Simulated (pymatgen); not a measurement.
# X-ray powder lines of MoP₂

MoP₂ is orthorhombic, space group Cmc2₁ (No. 36). The X-ray powder pattern was calculated from the crystal structure from 10° to 65° for Co Kα₁ radiation (1.7890 Å) (kinematic theory, neutral, spherical atoms, the atoms at rest). Lines under 1 % of the strongest are left out.

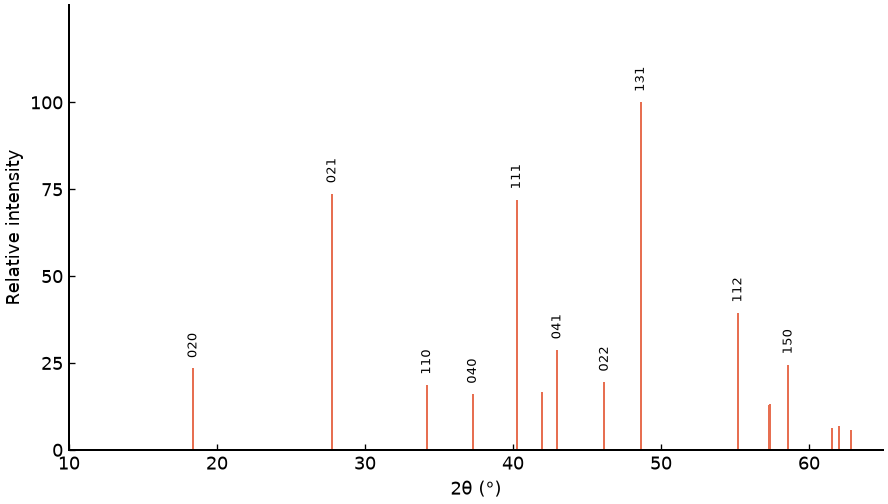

**Which spacing of lattice planes gives the strongest line?** d = λ / (2 sin θ) = 1.7890 / (2 × sin 24.310°) = 2.173 Å; the planes are (131).

**Where would the line at 40.26° stand with Cu Kα radiation (1.54184 Å)?** The spacing stays at 2.599 Å, so sin θ = 1.54184 / (2 × 2.599) = 0.2966 and 2θ = 34.5°.

The run (pymatgen, X-ray powder pattern, MoP2) took 2.2 s on 1 thread of Intel Xeon Platinum 8488C (Sapphire Rapids), shared host.
